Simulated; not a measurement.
# A failed many-body run on SrZrS3 (Pnma)

Aim: the G0W0 gap of SrZrS3 (Pnma). The first input has a fault.

Calculated with an electronic-structure code; G0W0 on LDA, plane waves, PAW.

### Step 1. Starting point

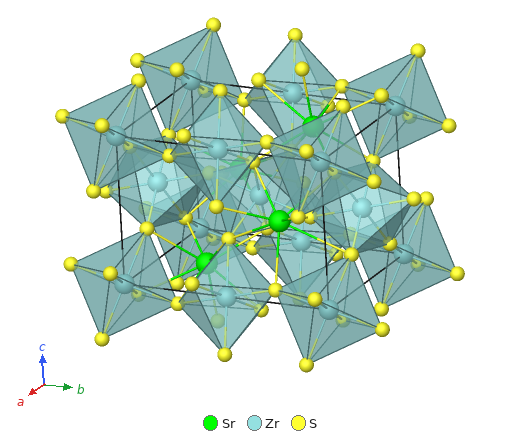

Start, viewed slightly off an axis; strontium green, zirconium light teal, sulfur yellow. Some periodic images of atoms are drawn too.

Geometry: measured lattice cell, ions relaxed with LDA; the structure entry is the Materials Project's. The runs that relaxed it are not among those shown. The default PAW set here is soft_2. Its files were made with PBE.

### Step 2. First try

Contents of input.yaml:

```yaml
crystal:
  lattice:
    - [7.103, 0.0, 0.0]
    - [0.0, 9.758, 0.0]
    - [0.0, 0.0, 6.731]
  atoms:
    - { symbol: Sr, position: [0.0807734878, 0.25, 0.4749540424] }
    - { symbol: Sr, position: [0.4192265122, 0.75, 0.9749540424] }
    - { symbol: Sr, position: [0.5807734878, 0.25, 0.0250459576] }
    - { symbol: Sr, position: [0.9192265122, 0.75, 0.5250459576] }
    - { symbol: Zr, position: [0.0, 0.0, 0.0] }
    - { symbol: Zr, position: [0.5, 0.0, 0.5] }
    - { symbol: Zr, position: [0.5, 0.5, 0.5] }
    - { symbol: Zr, position: [0.0, 0.5, 0.0] }
    - { symbol: S, position: [0.5196191056, 0.75, 0.4027317532] }
    - { symbol: S, position: [0.9803808944, 0.25, 0.9027317532] }
    - { symbol: S, position: [0.0196191056, 0.75, 0.0972682468] }
    - { symbol: S, position: [0.4803808944, 0.25, 0.5972682468] }
    - { symbol: S, position: [0.3026785416, 0.0502321797, 0.1933251528] }
    - { symbol: S, position: [0.1973214584, 0.9497678203, 0.6933251528] }
    - { symbol: S, position: [0.8026785416, 0.4497678203, 0.3066748472] }
    - { symbol: S, position: [0.6973214584, 0.5502321797, 0.8066748472] }
    - { symbol: S, position: [0.3026785416, 0.4497678203, 0.1933251528] }
    - { symbol: S, position: [0.1973214584, 0.5502321797, 0.6933251528] }
    - { symbol: S, position: [0.8026785416, 0.0502321797, 0.3066748472] }
    - { symbol: S, position: [0.6973214584, 0.9497678203, 0.8066748472] }
kpoints:
  mp_grid: { grid: [2, 2, 2] }
hamiltonian:
  xc: lda
scf:
  occupations: { method: fixed }
  max_iter: 60
gw:
  n_empty_bands: 492
  ecut_chi: 60
  qp_bands: [v4, c4]
  qp_kpoints: band_edges
  screening: { model: contour_deformation }
total_charge: 2
```

Launch:

```bash
$ dft run input.yaml --threads 3 --pin off --max-ram 92160MiB --backend cuda --events-out ev --progress --plain --runs-dir out --devices 1 --max-vram 13GiB
```

Numbers of over 12 decimals in the logs are rounded to 6 here.

Output:

```text
GPUs: using 1 of 1 available (devices: 1).
Engine: dft, x86_64-unknown-linux-gnu
Pseudopotentials: kind: paw
Pseudopotential: Sr, paw, valence charge 10, recommended cutoff 420 eV (normal), Sr.paw
Pseudopotential: Zr, paw, valence charge 12, recommended cutoff 420 eV (normal), Zr.paw
Pseudopotential: S, paw, valence charge 6, recommended cutoff 420 eV (normal), S.paw
Functional definition: SPW92
  exchange = slater_x
  correlation = pw_c
device memory: the entry about to start is reckoned to put 5.1 GiB on a device that reports 40.0 GiB free (of which the cap on the GPU budget leaves the run 13.0 GiB)
GPU FFT provider: cuFFT
GPU libraries: cuBLAS 13.8.2, cuFFT 12.4.0, cuSOLVER 12.3.4
Crystal: 20 atoms, lattice volume = 466.533 Å³
Basis set: ecut = 420 eV, 9129 PW (Γ)
Bands: 99, of which v1, the nominal top of the filled ones, is band 79 counted from 1 (78 counted from 0)
Symmetry: 8 space group operations
Space group: Pnma (ITA 62), of the structure as read, at distance tolerance 7.8e-5 Å
k-points: 8
Non-local potential: Sr, projectors of the file, l = 0: 3, l = 1: 2, l = 2: 2
Non-local potential: Zr, projectors of the file, l = 0: 3, l = 1: 2, l = 2: 2, l = 3: 2
Non-local potential: S, projectors of the file, l = 0: 2, l = 1: 2, l = 2: 2
PAW form: soft (Blöchl's): semilocal exchange-correlation on the pseudo side does not see the compensation charge
PAW frozen core: Sr, regenerated for the run's functional, and the local potential with it (the file was generated under x = pbe(κ = 0.804, μ = 0.219515), c = pbe(β = 0.066725))
PAW frozen core: Zr, regenerated for the run's functional, and the local potential with it (the file was generated under x = pbe(κ = 0.804, μ = 0.219515), c = pbe(β = 0.066725))
PAW frozen core: S, regenerated for the run's functional, and the local potential with it (the file was generated under x = pbe(κ = 0.804, μ = 0.219515), c = pbe(β = 0.066725))
PAW one-centre angular grid: Sr, 110 points (default); XC on 64 Gauss nodes
PAW one-centre angular grid: Zr, 590 points (default); XC on 64 Gauss nodes
PAW one-centre angular grid: S, 110 points (default); XC on 64 Gauss nodes
Initial density: superposition of atomic densities (neutral atoms scaled as one to the charged cell's electrons: chi_scale 0, normalization atom), corrected by the library's trained network
Initial wavefunctions: pseudopotential atomic-orbital guess
GPU buffer pool allocated for 155520 grid points (all kernels)
GPU transforms: local potential and band sums: pruned to the plane-wave sphere, on 48×72×45
Functional: x = slater, c = lda
SCF iter   1: F=—  HF=-40573.003635 eV  |F-HF|=—  |Δ(HF+E_count)|=         —  Δρ=1.96e-2  dr2=3.95e0  ethr=1.77e-3  ⟨swp⟩=5.0  Hψ=3130  notcnv=0  defer=115
[...]
SCF iter   8: F=—  HF=-40571.998970 eV  |F-HF|=—  |Δ(HF+E_count)|=   4.51e-7  Δρ=6.09e-6  dr2=3.39e-7  ethr=2.65e-9  ⟨swp⟩=2.1  Hψ=960  notcnv=0  defer=122
SCF iter   9: F=-40571.998970 eV  HF=-40571.998970 eV  |F-HF|=4.19e-9  |Δ(HF+E_count)|=   6.97e-9  Δρ=1.43e-6  dr2=1.44e-8  ethr=6.33e-11  ⟨swp⟩=16.4  Hψ=4040  notcnv=0
SCF 1 converged in 9 iterations: F = -40571.998970 eV  dr2 = 1.44e-8
[...]
device memory: the entry about to start is reckoned to put 6.0 GiB (of the 6.2 GiB reckoned in all, the device holds 0.2 GiB already) on a device that reports 43.4 GiB free (of which the cap on the GPU budget leaves the run 12.8 GiB)
NSCF: frozen V_eff on 8 k-points
[...]
WARN: a fill by count may have filled part of one level: at k-index 3 the highest filled band, 6.595300 eV, and the lowest empty band, 6.595300 eV, stand 1.066e-14 eV apart, within the solve's uncertainty, 3.162e-4 eV. If they are one level, whatever splits it, however little, can move the result. A smearing (`scf.occupations.method` with a `width`) well over the split that the run's distortions make, where the deck  [...]
WARN: gw: not made: G₀W₀ refused: G₀W₀: at fractional k = (0.000000, 0.000000, -0.500000) (k-index 1, counted from 0) the direct gap between bands 79 and 80 (counted from 1, as in the quasiparticle table) is 2.398e-14 eV on the levels of the self-consistent loop. The screening, and the Bethe–Salpeter stage where it is asked, divide by the energy of every transition. The gap must reach both 0.001 eV and the uncertainty on these two levels, 3.362e-4 eV. No gw key removes this requirement, and a k-mesh that leaves this point out does not give the crystal a gap there; drop the gw: section. The run goes on to what it still can, and will not end as completed
SCF converged after 9 iterations
Free energy (F): -40571.998970 eV
Harris-Foulkes:  -40571.998970 eV  (|F-HF|=4.19e-9)
Internal energy: -40571.998970 eV  (E = F + TS)
E sigma→0 (E₀):  -40571.998970 eV
Fermi energy:    6.862655 eV
--- Per-component energies (eV) ---
  E_band       = -995.446486
  E_kinetic    = 3572.767967
  E_local      = -7407.926415  (includes V_loc(G=0)·N_el)
  E_nonlocal   = 1498.269807
  E_hartree    = 2176.609855
  E_xc         = -2469.023021
  E_vxc        = -2443.895897  (∫ρ·V_xc dr)
  E_paw        = -28605.838284  (= ΣΔE_a)
  E_vpaw       = -567.881428  (= ΣTr[D̂ρ^β])
  E_aug_tail   = 0.000100  (compensation charges beyond the density's cutoff)
  E_ewald      = -9341.355494
  E_core_change = 4.496516  (= ΣΔE_core)
  E_smearing   = -0.000000  (= −TS)
  E_closure    = 0.000000  (closes the sum)
  E_deformation_potential = 29.984339  (in the stress; not in F)
  Σ components = -40571.998970   (vs F -40571.998970, Δ=0.00e0)
--- Band table (eV; the first three rows and the last of 8) ---
  k-point 0: bands = [... 75 lower, 6.4782, 6.6500, 6.8587, 6.8627, 6.8814, 8.0512, 8.0804, 8.1859, ... 16 higher]
  k-point 1: bands = [... 75 lower, 6.2769, 6.2811, 6.2811, 6.4960, 6.4960, 9.0540, 9.0540, 9.0887, ... 16 higher]
  k-point 2: bands = [... 75 lower, 6.3893, 6.6023, 6.6023, 6.6459, 6.6459, 8.2164, 8.2164, 8.9076, ... 16 higher]
  k-point 7: bands = [... 75 lower, 6.0095, 6.4054, 6.4054, 6.4054, 6.4054, 8.9798, 8.9798, 8.9798, ... 16 higher]
```

Wall time 10 s (1 × NVIDIA H100 80GB HBM3 (shared by 6 runs) with 3 threads of AMD EPYC 7R13 (Zen 3), shared host); peak memory 1 GiB.

The column dr2 measures how far the density is from self-consistency, as an energy; F and HF (Harris–Foulkes) agree once it is small.

**What went wrong?**

The self-consistent loop converged; the step after it was not made. The program's words: G₀W₀ refused: G₀W₀: at fractional k = (0.000000, 0.000000, -0.500000) (k-index 1, counted from 0) the direct gap between bands 79 and 80 (counted from 1, as in the quasiparticle table) is 2.398e-14 eV on the levels of the self-consistent loop. The screening, and the Bethe–Salpeter stage where it is asked, divide by the energy of every transition. The gap must reach both 0.001 eV and the uncertainty on these two levels, 3.362e-4 eV. No gw key removes this requirement, and a k-mesh that leaves thi

The fault: a charged cell. Adding or removing electrons leaves a partly filled band.

### Step 3. A better input

G0W0 replaces the xc potential by the self-energy, built once from these orbitals. Only a window of levels is corrected, while the sums run over the empty bands that the input names.

Edit input.yaml of step 2 so:

```diff
@@ -32,6 +32,5 @@
   occupations: { method: fixed }
-  max_iter: 60
 gw:
-  n_empty_bands: 492
-  ecut_chi: 60
+  n_empty_bands: 1392
+  ecut_chi: 120.0
   qp_bands: [v4, c4]
@@ -39,2 +38 @@
   screening: { model: contour_deformation }
-total_charge: 2
```

Output:

```text
GPUs: using 1 of 1 available (devices: 1).
[...]
GPU FFT provider: cuFFT
GPU libraries: cuBLAS 13.8.2, cuFFT 12.4.0, cuSOLVER 12.3.4
Crystal: 20 atoms, lattice volume = 466.533 Å³
Basis set: ecut = 420 eV, 9129 PW (Γ)
Bands: 100, of which v1, the nominal top of the filled ones, is band 80 counted from 1 (79 counted from 0)
[... 1 set-up line as in the run before ...]
[...]
k-points: 8
[...]
GPU buffer pool allocated for 155520 grid points (all kernels)
[...]
SCF iter   1: F=—  HF=-40558.786402 eV  |F-HF|=—  |Δ(HF+E_count)|=         —  Δρ=6.21e-3  dr2=2.18e-1  ethr=1.77e-3  ⟨swp⟩=5.0  Hψ=3173  notcnv=0  defer=117
[...]
SCF iter   7: F=-40558.738258 eV  HF=-40558.738258 eV  |F-HF|=2.13e-8  |Δ(HF+E_count)|=   7.91e-8  Δρ=1.99e-6  dr2=3.63e-8  ethr=6.25e-11  ⟨swp⟩=16.0  Hψ=4075  notcnv=0
SCF 1 converged in 7 iterations: F = -40558.738258 eV  dr2 = 3.63e-8
[...]
0    77      6.7514   -18.1336     2.1621   -15.5916  0.7189     6.3665     6.3716  root
     0    78      6.9490   -18.2434     2.0109   -15.8708  0.7236     6.5831     6.5873  root
     0    79      6.9554   -18.1854     2.0070   -15.8176  0.7233     6.5903     6.5946  root
     0    80      6.9909   -18.1316     1.9122   -15.8694  0.7257     6.6371     6.6409  root
     0    81      8.0409    -9.7241    -4.6281   -14.9731  0.7390     8.6753     8.6618  root
     0    82      8.0819   -10.0630    -4.5244   -15.1693  0.7354     8.6755     8.6638  root
     0    83      8.1760    -9.5335    -4.8634   -15.0240  0.7338     8.8182     8.8031  root
     0    84      8.3174    -9.8866    -4.9129   -15.4433  0.7312     8.9774     8.9613  root
[...]
7    81      8.9922   -10.5297    -4.6900   -15.7773  0.7205     9.5604     9.5498  root
     7    82      8.9922   -10.5297    -4.6900   -15.7773  0.7205     9.5604     9.5498  root
     7    83      8.9922   -10.5297    -4.6900   -15.7773  0.7205     9.5604     9.5498  root
     7    84      8.9922   -10.5297    -4.6900   -15.7773  0.7205     9.5604     9.5498  root
[key lines of the parts left out:]
SCF converged after 7 iterations
Free energy (F): -40558.738258 eV
Fermi energy:    6.990864 eV
```

It took 78 s on 1 × NVIDIA H100 80GB HBM3 (shared by 6 runs) with 3 threads; peak memory 5.6 GiB; 2.4 min of CPU time.

This step gave:

| Quantity | Value |
| --- | --- |
| bands summed | 1472 |
| RPA ε∞ on this mesh (eigenvalues) | 12.21, 12.86, 15.08 |
| plane waves in the screening matrix | 1401 |
| q-points in the mesh | 8 |
| G0W0 gap on the mesh | 2.021 eV |
| k of the valence top | 0, 0, 0 |
| k of the conduction bottom | 0, 0, 0 |
| starting gap on the mesh | 1.050 eV |
| Z at the valence top | 0.7257 |
| Z at the conduction bottom | 0.7390 |
| least direct G0W0 gap on the computed points | 2.021 eV |

The gap on the mesh goes from 1.05 eV to 2.02 eV, a correction of +0.97 eV. Between the two edge states, bare exchange in place of the xc potential would open the gap by 7.51 eV, and correlation takes back 6.54 eV.

### Step 4. Results

| Quantity | Value |
| --- | --- |
| first try | the many-body step was refused after 10 s |
| better run | G0W0 gap on the mesh 2.02 eV (2×2×2 mesh, 1392 empty bands, screening to 120 eV) |

What this shows: The second run differs in: empty bands, screening cutoff (eV), cell charge and iteration cap. Bands and cutoff are finite, so the gap is not at the basis limit. The miss can reach some tenths of an eV and take either sign; the mesh is an error of its own. The 2×2×2 mesh is coarse for this cell (its supercell is 13 Å along the shortest edge). The RPA ε∞ on it, from the LDA start, is 12.21, 12.86 and 15.08; such meshes misread the long-range screening, most where the gap is narrow. The many-body steps are scalar-relativistic: spin-orbit coupling is not in them.

[Paths, hosts, dates, memory and timing lines, banners, echoed tables and standing remarks are left out of the program output.]

[Logs are printed without paths, hosts, clocks, repeated set-up lines and the standing remarks that a program may print on its own settings, such as how far it seeks lower states.]

[Runs of the session that timed out or met a known fault of the program may be left out.]

[Cells called generated may have been cut or substituted from an entry of the Crystallography Open Database or the Materials Project.]

[Hosts, paths, dates, database ids (printed as entryN), source tags and the programs' standing remarks are cut or masked in the printed files.]
